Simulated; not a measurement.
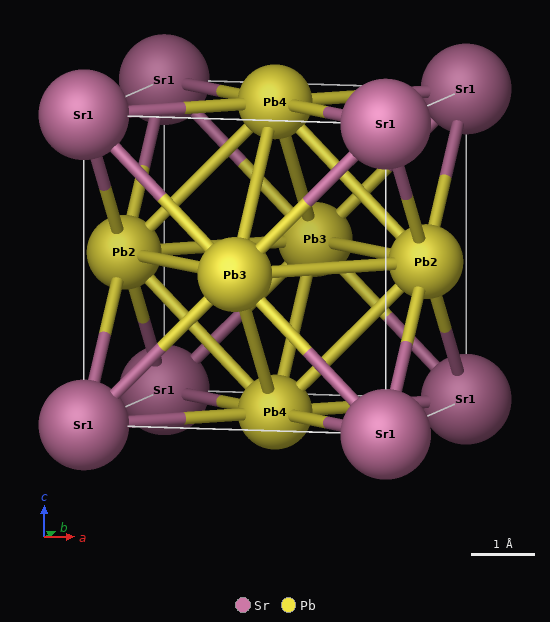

Figure 1. The structure (ball-and-stick view of the cell of the calculation, seen slightly off an axis; atoms are numbered from 1 in the order of the input).

# SrPb$_{3}$ (charge +0.5): single-point calculation

The run: single-point calculation of SrPb$_{3}$ (Pm-3m, 4 atoms in the cell, total charge +0.5). Method and program: DFT PBE, scalar-relativistic, plane waves, PAW, no spin polarisation.

The structure derives from a Materials Project entry. Figures and captions count atoms from 1; the log counts them from 0 in places.

Input file
```yaml
crystal:
  lattice:
    - [5.0048222633, 0.0, 0.0]
    - [0.0, 5.0048222633, 0.0]
    - [0.0, 0.0, 5.0048222633]
  atoms:
    - { symbol: Sr, position: [0.0, 0.0, 0.0] }
    - { symbol: Pb, position: [0.0, 0.5, 0.5] }
    - { symbol: Pb, position: [0.5, 0.0, 0.5] }
    - { symbol: Pb, position: [0.5, 0.5, 0.0] }
total_charge: 0.5
basis:
  ecutwfc: 500
  fft_grid_basis: typed
kpoints:
  mp_grid: { grid: [8, 8, 8] }
hamiltonian:
  xc: pbe
scf:
  occupations: { method: gaussian, width: 0.05 }
output:
  forces: true
  stress: true
  eigenvalues: true
  bader: true
  write_density: true
  volumetric_format: npy
```

Launch command:
```bash
dft run input.yaml --threads 1 --pin off --max-ram 2560MiB --backend cpu --events-out ev --progress --plain --runs-dir out
```

What the program printed
```
Engine: dft, aarch64-unknown-linux-gnu
Pseudopotentials: kind: paw
Pseudopotential: Sr, paw, valence charge 10, recommended cutoff 420 eV (normal), Sr.paw
Pseudopotential: Pb, paw, valence charge 14, recommended cutoff 420 eV (normal), Pb.paw
Functional definition: PBE
  parameter kappa = 0.804
  parameter beta = 0.06672455060314922
  exchange = pbe_x(kappa = kappa, mu = beta*pi^2/3)
  correlation = pbe_c(beta = beta)
Crystal: 4 atoms, lattice volume = 125.362 Å³
Basis set: ecut = 500 eV, 3191 PW (Γ), exchange–correlation on 80×80×80 points (8 copies of the dense FFT grid, shifted against one another)
Bands: 31, of which v1, the nominal top of the filled ones, is band 26 counted from 1 (25 counted from 0)
Symmetry: 48 space group operations
Space group: Pm-3m (ITA 221), of the structure as read, at distance tolerance 5.0e-5 Å
k-points: 35 of 512
Non-local potential: Sr, projectors of the file, l = 0: 3, l = 1: 2, l = 2: 2
Non-local potential: Pb, projectors of the file, l = 0: 2, l = 1: 2, l = 2: 2, l = 3: 2
PAW form: soft (Blöchl's): semilocal exchange-correlation on the pseudo side does not see the compensation charge
PAW one-centre angular grid: Sr, 110 points (default); XC on 64 Gauss nodes
PAW one-centre angular grid: Pb, 590 points (default); XC on 64 Gauss nodes
Initial density: superposition of atomic densities (neutral atoms scaled as one to the charged cell's electrons: chi_scale 0, normalization atom), corrected by the library's trained network
Initial wavefunctions: pseudopotential atomic-orbital guess
Functional: x = pbe(κ = 0.804, μ = 0.2195149727645171), c = pbe(β = 0.06672455060314922)
SCF iter   1: F=—  HF=-39270.162504 eV  |F-HF|=—  |Δ(HF+E_count)|=         —  Δρ=1.81e-2  dr2=5.16e-1  ethr=1.77e-3  ⟨swp⟩=9.3  Hψ=6177  notcnv=0
preconditioner: auto → Kerker (q_TF=auto, 2.352 Å⁻¹)  [metal: Δε(μ)=0.041 eV  Ē_g=16.205 eV  σ=0.050 eV  W_gap=0.42  n_scr=26 (ndim 8)  ℏωp=23.3 eV  f_vac=0.000  D(μ)=3.01/eV (n_scr^D=18)]
SCF iter   2: F=—  HF=-39269.986163 eV  |F-HF|=—  |Δ(HF+E_count)|=   1.76e-1  Δρ=7.99e-3  dr2=1.31e-1  ethr=1.00e-3  ⟨swp⟩=3.3  Hψ=2271  notcnv=0  defer=37
preconditioner: auto → Resta (q_TF=auto, 2.352 Å⁻¹)  ε∞=3.1  [insulator: Δε(μ)=0.061 eV  Ē_g=15.985 eV  σ=0.050 eV  W_gap=0.55  n_scr=26 (ndim 8)  ℏωp=23.3 eV  f_vac=0.000  D(μ)=2.79/eV (n_scr^D=18)  ε∞_Penn≈3.1]
SCF iter   3: F=—  HF=-39269.934182 eV  |F-HF|=—  |Δ(HF+E_count)|=   5.20e-2  Δρ=2.07e-3  dr2=4.90e-3  ethr=2.54e-4  ⟨swp⟩=3.0  Hψ=2135  notcnv=0  defer=38
SCF iter   4: F=—  HF=-39269.934383 eV  |F-HF|=—  |Δ(HF+E_count)|=   2.01e-4  Δρ=2.68e-4  dr2=8.36e-5  ethr=9.52e-6  ⟨swp⟩=3.0  Hψ=1956  notcnv=0  defer=38
SCF iter   5: F=—  HF=-39269.934357 eV  |F-HF|=—  |Δ(HF+E_count)|=   2.61e-5  Δρ=5.05e-5  dr2=3.83e-6  ethr=1.62e-7  ⟨swp⟩=2.0  Hψ=1837  notcnv=0  defer=38
SCF iter   6: F=—  HF=-39269.934358 eV  |F-HF|=—  |Δ(HF+E_count)|=   8.01e-7  Δρ=1.40e-5  dr2=2.32e-7  ethr=7.44e-9  ⟨swp⟩=3.0  Hψ=1990  notcnv=0  defer=38
SCF iter   7: F=-39269.934358 eV  HF=-39269.934358 eV  |F-HF|=1.29e-9  |Δ(HF+E_count)|=   2.62e-8  Δρ=1.47e-6  dr2=2.96e-9  ethr=1.94e-10  ⟨swp⟩=11.9  Hψ=5744  notcnv=0
SCF 1 converged in 7 iterations: F = -39269.934358 eV  dr2 = 2.96e-9
  greatest PAW one-centre occupation: 0.987 electrons in one spin orbital (limit 2), on the Sr atom at site 0 (counted from 0), in its partial waves of l = 0
```

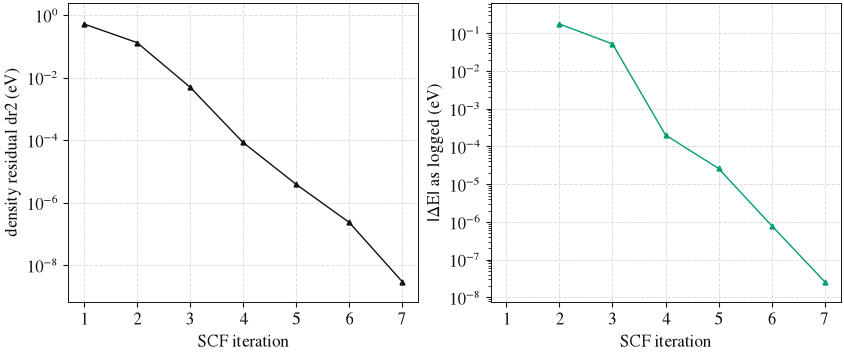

Figure 2. Convergence of the self-consistent field: density residual dr2 and size of the energy change against the SCF iteration. The residual falls at every step.

```
SCF converged after 7 iterations
Free energy (F): -39269.934358 eV
Harris-Foulkes:  -39269.934358 eV  (|F-HF|=1.29e-9)
Internal energy: -39269.931300 eV  (E = F + TS)
E sigma→0 (E₀):  -39269.932829 eV
Entropy (-TS):   -0.003058 eV (-0.764 meV/atom)
Fermi energy:    9.936401 eV
--- Per-component energies (eV) ---
  E_band       = -216.092735
  E_kinetic    = 1108.054502
  E_local      = -3799.306475  (includes V_loc(G=0)·N_el)
  E_nonlocal   = 1248.708808
  E_hartree    = 1414.563332
  E_xc         = -830.560400
  E_vxc        = -553.262066  (∫ρ·V_xc dr)
  E_paw        = -33913.789022  (= ΣΔE_a)
  E_vpaw       = -1049.415051  (= ΣTr[D̂ρ^β])
  E_aug_tail   = 0.000057  (compensation charges beyond the density's cutoff)
  E_ewald      = -4497.602103
  E_smearing   = -0.003058  (= −TS)
  E_closure    = -0.000000  (closes the sum)
  E_deformation_potential = 7.980271  (in the stress; not in F)
  Σ components = -39269.934358   (vs F -39269.934358, Δ=0.00e0)
--- Forces (eV/Å), atoms counted from 1 ---
  atom   1  Sr     0.00000000     0.00000000    -0.00000000
  atom   2  Pb     0.00000000    -0.00000000     0.00000000
  atom   3  Pb    -0.00000000    -0.00000000     0.00000000
  atom   4  Pb     0.00000000     0.00000000    -0.00000000
  max |Σ_I F_I| component: 4.92e-29 eV/Å
--- Stress (GPa, compression-positive) ---
        2.703064       0.000000       0.000000
        0.000000       2.703064       0.000000
        0.000000       0.000000       2.703064
  P = ⅓ Tr σ = 2.7031 GPa (27.031 kbar)
--- Band table (eV; the first three rows and the last of 35) ---
  k-point 0: bands = ["-25.3146", "-7.3723", "-7.3723", "-7.3723", "-6.7464", "-6.7464", "-6.7464", "-6.7224", "-6.6261", "-6.6261", "-6.5565", "-6.5565", "-6.5565", "-6.4897", "-6.4897", "-6.4047", "-6.3741", "-6.3741", "-6.3741", "-0.4784", "3.4899", "3.4899", "8.0594", "8.0594", "8.0594", "12.2429", "12.2429", "12.2429", "12.5956", "13.0060", "13.0060"]
  k-point 1: bands = ["-25.3145", "-7.3862", "-7.3808", "-7.3808", "-6.7441", "-6.7314", "-6.7314", "-6.7099", "-6.6225", "-6.6181", "-6.5588", "-6.5487", "-6.5487", "-6.4951", "-6.4895", "-6.4114", "-6.3884", "-6.3884", "-6.3740", "-0.3831", "3.2275", "3.5161", "8.1205", "8.1205", "8.2787", "11.3173", "11.7979", "11.7979", "12.8648", "13.0761", "13.4916"]
  k-point 2: bands = ["-25.3142", "-7.4185", "-7.4003", "-7.4003", "-6.7383", "-6.6899", "-6.6899", "-6.6776", "-6.6138", "-6.5963", "-6.5646", "-6.5303", "-6.5303", "-6.5115", "-6.4892", "-6.4302", "-6.4287", "-6.4287", "-6.3740", "-0.1065", "2.6058", "3.5822", "8.2816", "8.2816", "8.8083", "10.3626", "11.1947", "11.1947", "12.6831", "13.5322", "13.8082"]
  k-point 34: bands = ["-25.3128", "-7.3964", "-7.3964", "-7.3964", "-6.6685", "-6.6623", "-6.6623", "-6.6623", "-6.6406", "-6.6406", "-6.6406", "-6.5272", "-6.5272", "-6.5171", "-6.5171", "-6.5171", "-6.4006", "-6.4006", "-6.4006", "2.1326", "2.1326", "2.1326", "6.3667", "7.6142", "7.6142", "7.6142", "12.3077", "14.6425", "14.6425", "14.8086", "14.8086"]
--- Bader charges: 4 sites ---
  site symbol  charge [e]  shift [e]
     0     Sr      1.2838     0.0000
     1     Pb     -0.2613     0.0000
     2     Pb     -0.2613     0.0000
     3     Pb     -0.2613     0.0000
  estimated error of the sums over rays = 1.2e-4 e
```

Summary

```tsv
quantity	value
outcome	converged
space group (tolerance 0.01 Å)	Pm-3m (221)
electrons treated	51.500
free energy	−39269.9344 eV
Fermi energy	9.936 eV
gap on the k-point mesh	none (metallic)
pressure	2.70 GPa
largest force (length of the vector)	under 0.001 eV/Å
hardware	1 thread of Arm Neoverse N1, 24 GiB of memory available, shared host
wall time	35 s
peak memory	0.44 GiB
```

Spin–orbit coupling is left out, which matters for Pb.
